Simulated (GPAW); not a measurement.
## AlP (P6_3mc): G0W0 with GPAW, start to end

How does a plane-wave GW calculation on AlP (P6_3mc) run from the first input to the gap?

Method: LDA and many-body steps on it, plane waves, in GPAW 26.7.0.

### Step 1. The structure

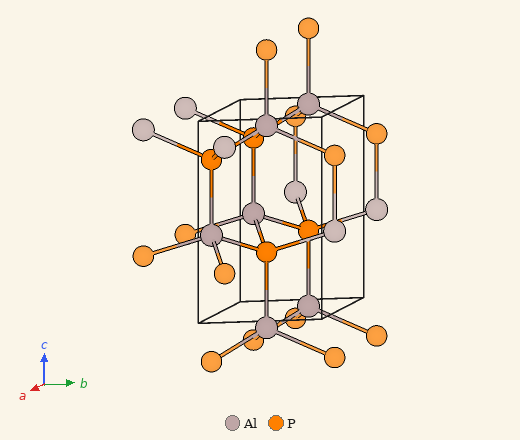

The starting structure, seen slightly off an axis (aluminium light grey, phosphorus orange). 2×1×1 cells are drawn. Some periodic images of atoms are drawn too.

The cell and positions are those that the Materials Project relaxed with its own functionals (PBE, PBE+U or r2SCAN), kept fixed. This is not the form that AlP usually takes at ambient conditions.

### Step 2. Ground state

This step: GPAW 26.7.0; DFT, LDA, plane waves, PAW.

The ground-state density comes first.

run.py reads:

```python
import json
import numpy as np
from gpaw.mpi import world
from ase import Atoms
from gpaw import GPAW, PW, FermiDirac

atoms = Atoms(['Al', 'Al', 'P', 'P'],
    cell=[[3.8634827889, 0.0000000000, 0.0000000000],
      [-1.9317413945, 3.3458742423, 0.0000000000],
      [0.0000000000, 0.0000000000, 6.3414431500]],
    scaled_positions=[[0.3333333333, 0.6666666667, 0.0000690000],
      [0.6666666667, 0.3333333333, 0.5000690000],
      [0.3333333333, 0.6666666667, 0.3749310000],
      [0.6666666667, 0.3333333333, 0.8749310000]],
    pbc=(True, True, True))
calc = GPAW(mode=PW(450),
    xc='LDA',
    kpts={'size': (6, 6, 4), 'gamma': True},
    occupations=FermiDirac(0.001),
    nbands=-8,
    convergence={'density': 1e-6, 'bands': -3},
    maxiter=100,
    txt='gs.txt')
atoms.calc = calc
res = {'energy': atoms.get_potential_energy()}
kpts = calc.get_ibz_k_points()
res['kpts'] = kpts
res['eigenvalues'] = [calc.get_eigenvalues(kpt=k) for k in range(len(kpts))]
res['n_electrons'] = calc.get_number_of_electrons()
calc.write('gs.gpw')

if world.rank == 0:
    with open('result.json', 'w') as f:
        json.dump(res, f, default=lambda x: x.tolist())
```

Run with:

```sh
> mpirun -n 4 gpaw python run.py
```

Numbers of over 12 decimals in the logs are rounded to 6 here.

The log of the run:

```text
__  _  _
 | _ |_)|_||  |
 |__||  | ||/\| - 26.7.0

Input parameters:
  mode=PW(ecut=450.000000),
  convergence={'density': 1e-06, 'bands': -3},
  kpts=MonkhorstPack(size=(6, 6, 4), gamma=True),
  maxiter=100,
  nbands=-8,
  occupations=Occupations(name='fermi-dirac', width=0.001, fixmagmom=False),
  xc=XC(name='LDA')
  [... matrices ...]
Diagonalizing LCAO Hamiltonian
Converting LCAO to pw mode

            P

            Al
        P

        Al

Atoms  # Å, Bohr magnetons
|   | symbol |         x |        y |        z |    initial magnetic moments |
| 0 |     Al | -0.000000 | 2.230583 | 0.000438 | ( 0.0000,  0.0000,  0.0000) |
| 1 |     Al |  1.931741 | 1.115291 | 3.171159 | ( 0.0000,  0.0000,  0.0000) |
| 2 |      P | -0.000000 | 2.230583 | 2.377604 | ( 0.0000,  0.0000,  0.0000) |
| 3 |      P |  1.931741 | 1.115291 | 5.548325 | ( 0.0000,  0.0000,  0.0000) |

Unit cell  # Å
| periodic |         x |        y |        z |  lengths |     angles |
|      yes |  3.863483 | 0.000000 | 0.000000 | 3.863483 |  90.000000 |
|      yes | -1.931741 | 3.345874 | 0.000000 | 3.863483 |  90.000000 |
|      yes |  0.000000 | 0.000000 | 6.341443 | 6.341443 | 120.000000 |

Number of symmetries: 6
Symmetry operations  # r_c * U_cc + t_c -> r_c
|   | kind |            matrix            |
| 0 |  σ   |  1, 1, 0,  0,-1, 0,  0, 0, 1 |
| 1 |  E   |  1, 0, 0,  0, 1, 0,  0, 0, 1 |
| 2 |  C3  |  0, 1, 0, -1,-1, 0,  0, 0, 1 |
| 3 |  σ   |  0,-1, 0, -1, 0, 0,  0, 0, 1 |
| 4 |  σ   | -1, 0, 0,  1, 1, 0,  0, 0, 1 |
| 5 |  C3  | -1,-1, 0,  1, 0, 0,  0, 0, 1 |

BZ-sampling:
  Number of BZ points: 144
  Number of IBZ points: 24

  Monkhorst-Pack size: [6, 6, 4]
  Monkhorst-Pack shift: [0.083333, 0.083333, 0.125]

K-points  # in reciprocal-cell coordinates
|     |                                coordinates |     weight |
|   0 | (  0.00000000,   0.00000000,   0.00000000) | 0.00694444 |
|   1 | (  0.00000000,   0.00000000,   0.25000000) | 0.01388889 |
|   2 | (  0.00000000,   0.00000000,   0.50000000) | 0.00694444 |
|   3 | (  0.16666667,   0.00000000,  -0.25000000) | 0.04166667 |
|   4 | (  0.16666667,   0.00000000,   0.00000000) | 0.04166667 |
|   5 | (  0.16666667,   0.00000000,   0.25000000) | 0.04166667 |
|   6 | (  0.16666667,   0.00000000,   0.50000000) | 0.04166667 |
|   7 | (  0.33333333,  -0.16666667,   0.00000000) | 0.04166667 |
|   8 | (  0.33333333,  -0.16666667,   0.25000000) | 0.08333333 |
|   9 | (  0.33333333,  -0.16666667,   0.50000000) | 0.04166667 |
| ... |                                            |            |
|  23 | (  0.50000000,   0.50000000,   0.50000000) | 0.02083333 |

Plane wave coefficients: 1798
Cutoff: 450.000000 eV

Spin-components: 1 (collinear spins)
Bands:           16
Projectors:      20
Spin-degeneracy: 2
Datatype:        complex128

  Storage: CPU
  Wave functions: 10_819_584 bytes (2_704_896 per core)
  Projectors: 15_553_152 bytes (3_888_288 per core)
  [... matrices ...]
Parallelization:
  kpt:    4
  domain: 1
  band:   1

Density:
  Valence electrons: 16.0
  Components: 1
  Grid points: [20 20 32]
  Charge: 0.0  # |e|

Potential:
  Grid points: [20 20 32]

species:
  Al:
    name:    Aluminium
    Z:       13.0
    valence: 3
    core:    10
    charge:  0.0  # [|e|]
    compensation charges:
      type: gauss
      rc: 0.34  # [Å]
      lmax: 2
    cutoffs:
      filter: 1.91  # [Å]
      core: 2.36  # [Å]
    projectors
    | kind |    occ | energy [eV] | rcut [Å] |
    |   3s |  2.000 |      -7.830 |    1.085 |
    |   3p |  1.000 |      -2.783 |    1.085 |
    |    s |        |      19.382 |    1.085 |
    |    p |        |      24.428 |    1.085 |
    |    d |        |       0.000 |    1.085 |

    Using partial waves for Al as LCAO basis

  P:
    name:    Phosphorus
    Z:       15.0
    valence: 5
    core:    10
    charge:  0.0  # [|e|]
    compensation charges:
      type: gauss
      rc: 0.30  # [Å]
      lmax: 2
    cutoffs:
      filter: 1.69  # [Å]
      core: 1.81  # [Å]
    projectors
    | kind |    occ | energy [eV] | rcut [Å] |
    |   3s |  2.000 |     -14.015 |    0.953 |
    |   3p |  3.000 |      -5.596 |    0.953 |
    |    s |        |      13.197 |    0.953 |
    |    p |        |      21.615 |    0.953 |
    |    d |        |       0.000 |    0.953 |

    Using partial waves for P as LCAO basis

Reference energy: -31702.054230  # eV

eigensolver:
  PPCG
  Converge bands: -3
  niter=2

density mixing:
  MSR1-Mixer
  Pratt-step length: 0.05
  Maximum mixing coefficient: 0.75
  Old densities: 10
  SVD Regularization: 0.005
  Good broyden scale: 1.0
  Trust region scale: 1.0
  Backstep threshold: 4.0
  History deletion threshold: 6.0
  Fourier metric: weight=20.0, sigma=0.015

occupation numbers:
  Fermi-Dirac:
    width: 0.0010  # eV

poisson solver:
  ecut: 3600.000000  # eV

xc functional:
  name: None

Initialization done in: 0.700 s

convergence criteria:
- Maximum integral of absolute [dens]ity change: 1e-06 electrons / valence electron
- Maximum [total energy] change in last 3 cyles: 0.0005 eV / valence electron
- Maximum integral of absolute [eigenst]ate change: 4e-08 eV^2 / valence electron
maximum number of iterations: 100

SCF iterations
|iter     |     time |      energy | eigst |  dens |
|iter:   1|  |  -23.371796 | +0.79 |       |
|iter:   2|  |  -23.265583 | -0.73 | -0.77 |
|iter:   3|  |  -22.752975 | -1.22 | -0.81 |
|iter:   4|  |  -22.748098 | -2.56 | -1.51 |
|iter:   5|  |  -22.748104c| -3.71 | -2.09 |
|iter:   6|  |  -22.748143c| -4.76 | -2.72 |
|iter:   7|  |  -22.748144c| -5.84 | -3.67 |
|iter:   8|  |  -22.748144c| -6.68 | -4.23 |
|iter:   9|  |  -22.748144c| -7.53c| -5.29 |
|iter:  10|  |  -22.748144c| -8.15c| -5.92 |
|iter:  11|  |  -22.748144c| -8.69c| -6.92c|

Converged in 11 steps
SCF loop duration: 1.970 s (0.179 s/step)
Energy contributions relative to reference atoms: (reference = -31702.054230)
  [... matrices ...]
Energy contributions:
  Kinetic:          27.904937
  Coulomb:         -24.678950
  Zero:             -0.035123
  External:          0.000000
  Xc:              -25.939009
  Entropy:          -0.000000
  Spinorbit:         0.000000
  ----------------------------
  Free energy:     -22.748144
  Extrapolated:    -22.748144

dipole moment: (0.000000, 0.000001, -7.525731)  # |e|*Ang

Fermi level: 5.266
Eigenvalues  # (at kpt = [0.000, 0.000, 0.000])
| band index |      eig [eV] | occ [0-2] |
|          0 |        -7.470 |     2.000 |
|          1 |        -5.789 |     2.000 |
|          2 |        -1.549 |     2.000 |
|          3 |         3.184 |     2.000 |
|          4 |         3.184 |     2.000 |
|          5 |         4.002 |     2.000 |
|          6 |         4.117 |     2.000 |
|          7 |         4.117 |     2.000 |
|          8 |         6.378 |     0.000 |
|          9 |         7.187 |     0.000 |
|         10 |         8.263 |     0.000 |
|         11 |         8.263 |     0.000 |
|         12 |         8.745 |     0.000 |
|         13 |         9.829 |     0.000 |
|         14 |         9.829 |     0.000 |
|         15 |        11.242 |     0.000 |

Gap: 1.801 eV
Transition (v -> c):
  (s=0, k=0, n=7, [0.00, 0.00, 0.00]) -> (s=0, k=21, n=8, [0.50, 0.50, 0.00])
Direct/indirect transitions are different
Direct gap: 2.262 eV
Transition at: (s=0, k=0, n=7, [0.00, 0.00, 0.00])
# Writing to gs.gpw (mode='')
  [... matrices ...]
```

It took 4.4 s on 4 MPI ranks of Arm Neoverse V2, shared host; peak memory 0.64 GiB; 17 s of CPU time.

This step gave:

| Property | Result |
| --- | --- |
| total energy | -22.75 eV |
| gap | 1.801 eV |
| k of the valence top | 0, 0, 0 |
| k of the conduction bottom | 0.5, 0.5, 0 |
| least direct gap | 2.262 eV |

The gap is indirect, with the least direct gap 0.46 eV higher.

### Step 3. Bands along the symmetry lines

The cheap functional maps the bands first; the places of the edges decide which points the dearer methods must see.

run.py reads:

```python
import json
import numpy as np
from gpaw.mpi import world
from gpaw import GPAW

path = [[0.000000, 0.000000, 0.000000],
    [0.062500, 0.000000, 0.000000],
    [0.125000, 0.000000, 0.000000],
    [0.187500, 0.000000, 0.000000],
    [0.250000, 0.000000, 0.000000],
    [0.312500, 0.000000, 0.000000],
    [0.375000, 0.000000, 0.000000],
    [0.437500, 0.000000, 0.000000],
    [0.500000, 0.000000, 0.000000],
    [0.479167, 0.041667, 0.000000],
    [0.458333, 0.083333, 0.000000],
    [0.437500, 0.125000, 0.000000],
    [0.416667, 0.166667, 0.000000],
    [0.395833, 0.208333, 0.000000],
    [0.375000, 0.250000, 0.000000],
    [0.354167, 0.291667, 0.000000],
    [0.333333, 0.333333, 0.000000],
    [0.291667, 0.291667, 0.000000],
    [0.250000, 0.250000, 0.000000],
    [0.208333, 0.208333, 0.000000],
    [0.166667, 0.166667, 0.000000],
    [0.125000, 0.125000, 0.000000],
    [0.083333, 0.083333, 0.000000],
    [0.041667, 0.041667, 0.000000],
    [0.000000, 0.000000, 0.000000],
    [0.000000, 0.000000, 0.062500],
    [0.000000, 0.000000, 0.125000],
    [0.000000, 0.000000, 0.187500],
    [0.000000, 0.000000, 0.250000],
    [0.000000, 0.000000, 0.312500],
    [0.000000, 0.000000, 0.375000],
    [0.000000, 0.000000, 0.437500],
    [0.000000, 0.000000, 0.500000],
    [0.062500, 0.000000, 0.500000],
    [0.125000, 0.000000, 0.500000],
    [0.187500, 0.000000, 0.500000],
    [0.250000, 0.000000, 0.500000],
    [0.312500, 0.000000, 0.500000],
    [0.375000, 0.000000, 0.500000],
    [0.437500, 0.000000, 0.500000],
    [0.500000, 0.000000, 0.500000],
    [0.479167, 0.041667, 0.500000],
    [0.458333, 0.083333, 0.500000],
    [0.437500, 0.125000, 0.500000],
    [0.416667, 0.166667, 0.500000],
    [0.395833, 0.208333, 0.500000],
    [0.375000, 0.250000, 0.500000],
    [0.354167, 0.291667, 0.500000],
    [0.333333, 0.333333, 0.500000],
    [0.291667, 0.291667, 0.500000],
    [0.250000, 0.250000, 0.500000],
    [0.208333, 0.208333, 0.500000],
    [0.166667, 0.166667, 0.500000],
    [0.125000, 0.125000, 0.500000],
    [0.083333, 0.083333, 0.500000],
    [0.041667, 0.041667, 0.500000],
    [0.000000, 0.000000, 0.500000],
    [0.500000, 0.000000, 0.500000],
    [0.500000, 0.000000, 0.437500],
    [0.500000, 0.000000, 0.375000],
    [0.500000, 0.000000, 0.312500],
    [0.500000, 0.000000, 0.250000],
    [0.500000, 0.000000, 0.187500],
    [0.500000, 0.000000, 0.125000],
    [0.500000, 0.000000, 0.062500],
    [0.500000, -0.000000, 0.000000],
    [0.333333, 0.333333, 0.500000],
    [0.333333, 0.333333, 0.437500],
    [0.333333, 0.333333, 0.375000],
    [0.333333, 0.333333, 0.312500],
    [0.333333, 0.333333, 0.250000],
    [0.333333, 0.333333, 0.187500],
    [0.333333, 0.333333, 0.125000],
    [0.333333, 0.333333, 0.062500],
    [0.333333, 0.333333, 0.000000]]
calc = GPAW('gs.gpw').fixed_density(kpts=path,
    symmetry='off',
    nbands=18,
    convergence={'bands': 14},
    txt='bands.txt')
res = {}
kpts = calc.get_ibz_k_points()
res['kpts'] = kpts
res['eigenvalues'] = [calc.get_eigenvalues(kpt=k) for k in range(len(kpts))]
res['n_electrons'] = calc.get_number_of_electrons()

if world.rank == 0:
    with open('result.json', 'w') as f:
        json.dump(res, f, default=lambda x: x.tolist())
```

Run with:

```sh
> mpirun -n 4 gpaw python run.py
```

The log of the run:

```text
Diagonalizing LCAO Hamiltonian
Converting LCAO to pw mode
convergence criteria:
- Maximum integral of absolute [eigenst]ate change: 4e-08 eV^2 / valence electron
maximum number of iterations: 100

SCF iterations
|iter     |     time |      energy | eigst |  dens |
|iter:   1|  |             | +0.87 |       |
|iter:   2|  |             | -0.51 |       |
|iter:   3|  |             | -1.59 |       |
[...]
|iter:   8|  |             | -6.44 |       |
|iter:   9|  |             | -7.36 |       |
|iter:  10|  |             | -8.10c|       |
SCF steps: 10
  __  _  _
 | _ |_)|_||  |
 |__||  | ||/\| - 26.7.0

Input parameters:
  mode=PW(ecut=450.000000),
  convergence={'bands': 14},
  gpts=array([20, 20, 32]),
  kpts=KPoints(kpts=array([[ 0.      ,  0.      ,  0.      ],
         [ 0.0625  ,  0.      ,  0.      ],
         [ 0.125   ,  0.      ,  0.      ],
         [ 0.1875  ,  0.      ,  0.      ],
[...]
[ 0.479167,  0.041667,  0.      ],
         [ 0.458333,  0.083333,  0.      ],
[...]
[ 0.416667,  0.166667,  0.      ],
[...]
[ 0.5     ,  0.      ,  0.0625  ],
         [ 0.5     , -0.      ,  0.      ],
[...]
[ 0.333333,  0.333333,  0.125   ],
         [ 0.333333,  0.333333,  0.0625  ],
         [ 0.333333,  0.333333,  0.      ]])),
  maxiter=100,
  nbands=18,
  occupations=Occupations(name='fermi-dirac', width=0.001, fixmagmom=False),
  parallel={},
  symmetry=Symmetry(point_group=False, time_reversal=False),
  xc=XC(name='LDA')
  [... matrices ...]
timing:  # [seconds]
  Total: 0.036  # ━━━━━━━━━━━━━━━━━━━━━━━━━━━━━━━━━━━━━━━━━━━━━━━━━━━━━━━━━━━
```

Run time: 7.7 s. Hardware: 4 MPI ranks; peak memory 0.71 GiB; 30 s of CPU time.

This step gave:

```yaml
gap: 1.801 eV
k_of_the_valence_top: 0, 0, 0
k_of_the_conduction_bottom: 0.5, 0, 0
least_direct_gap: 2.262 eV
```

The gap is 1.801 eV, as in the run before at this level.

Electronic bands along the path, in eV, zero at the top of the highest filled band; v1 is the highest filled band, c1 the lowest empty one:

```csv
point,v4,v3,v2,v1,c1,c2,c3,c4
Γ,-0.93,-0.12,0.00,0.00,2.26,3.07,4.15,4.15
M,-3.55,-2.20,-2.07,-0.86,1.80,3.26,3.87,4.64
K,-4.15,-2.63,-2.63,-2.46,2.09,6.02,6.02,6.05
Γ,-0.93,-0.12,0.00,0.00,2.26,3.07,4.15,4.15
A,-0.51,-0.51,-0.51,-0.51,3.08,3.08,4.67,4.67
L,-1.67,-1.67,-1.64,-1.64,2.17,2.17,3.17,3.17
H,-3.49,-3.49,-1.24,-1.24,2.98,2.98,4.59,4.59
A,-0.51,-0.51,-0.51,-0.51,3.08,3.08,4.67,4.67
jump to L,-1.67,-1.67,-1.64,-1.64,2.17,2.17,3.17,3.17
M,-3.55,-2.20,-2.07,-0.86,1.80,3.26,3.87,4.64
jump to H,-3.49,-3.49,-1.24,-1.24,2.98,2.98,4.59,4.59
K,-4.15,-2.63,-2.63,-2.46,2.09,6.02,6.02,6.05
```

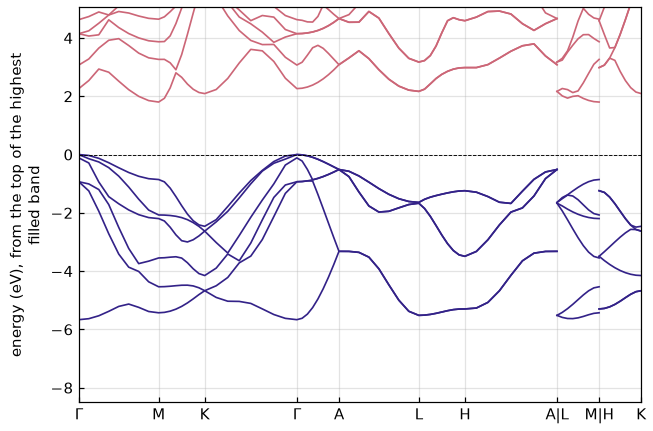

Electronic bands along the path; lines of filled and empty bands in two colours.

### Step 4. Empty states on the mesh, 3×3×2 mesh, 386 bands

The sums over transitions need many empty states on a uniform mesh; this step solves for them.

run.py reads:

```python
import json
import numpy as np
from gpaw.mpi import world
from gpaw import GPAW

calc = GPAW('gs.gpw').fixed_density(kpts={'size': (3, 3, 2), 'gamma': True},
    parallel={'domain': 1, 'band': 1},
    txt='nscf.txt')
calc.diagonalize_full_hamiltonian(nbands=386)
calc.write('full.gpw', mode='all')
res = {}
kpts = calc.get_ibz_k_points()
res['kpts'] = kpts
res['eigenvalues'] = [calc.get_eigenvalues(kpt=k) for k in range(len(kpts))]
res['n_electrons'] = calc.get_number_of_electrons()

if world.rank == 0:
    with open('result.json', 'w') as f:
        json.dump(res, f, default=lambda x: x.tolist())
```

Run with:

```sh
> mpirun -n 4 gpaw python run.py
```

The log of the run:

```text
Diagonalizing LCAO Hamiltonian
Converting LCAO to pw mode
convergence criteria:
- Maximum integral of absolute [eigenst]ate change: 4e-08 eV^2 / valence electron
maximum number of iterations: 100

SCF iterations
|iter     |     time |      energy | eigst |  dens |
|iter:   1|  |             | +0.77 |       |
|iter:   2|  |             | -0.57 |       |
|iter:   3|  |             | -1.55 |       |
[...]
|iter:   9|  |             | -6.56 |       |
|iter:  10|  |             | -7.14 |       |
|iter:  11|  |             | -7.82c|       |
SCF steps: 11
  __  _  _
 | _ |_)|_||  |
 |__||  | ||/\| - 26.7.0

Input parameters:
  mode=PW(ecut=450.000000),
  convergence={'density': 1e-06, 'bands': -3},
  gpts=array([20, 20, 32]),
  kpts=MonkhorstPack(size=(3, 3, 2), gamma=True),
  maxiter=100,
  nbands=16,
  occupations=Occupations(name='fermi-dirac', width=0.001, fixmagmom=False),
  parallel={'domain': 1, 'band': 1},
  xc=XC(name='LDA')
Matrix size: 1761x1761
# Writing to full.gpw (mode='all')
  [... matrices ...]

timing:  # [seconds]
  Total: 10.131  # ━━━━━━━━━━━━━━━━━━━━━━━━━━━━━━━━━━━━━━━━━━━━━━━━━━━━━━━━━━
```

Wall time 13 s (4 MPI ranks); peak memory 1.5 GiB; 51 s of CPU time.

Numbers from this step:

```yaml
gap: 2.091 eV
k_of_the_valence_top: 0, 0, 0
k_of_the_conduction_bottom: 0.3333, 0.3333, 0
least_direct_gap: 2.262 eV
k_points_computed: 6
lowest_point_of_the_top_converged_band_above_the_valence_top: 149.7706 eV
```

On this mesh the gap is 2.091 eV. The earlier step found 1.801 eV, so this mesh misses an edge.

(Part 1 of 2 ends here.)

[Paths, hosts, dates, memory and timing lines, banners, echoed tables and standing remarks are left out of the program output.]

[Logs are printed without paths, hosts, clocks, repeated set-up lines and the standing remarks that a program may print on its own settings, such as how far it seeks lower states.]

[Runs of the session that timed out or met a known fault of the program may be left out.]

[Hosts, paths, dates, database ids (printed as entryN), source tags and the programs' standing remarks are cut or masked in the printed files.]
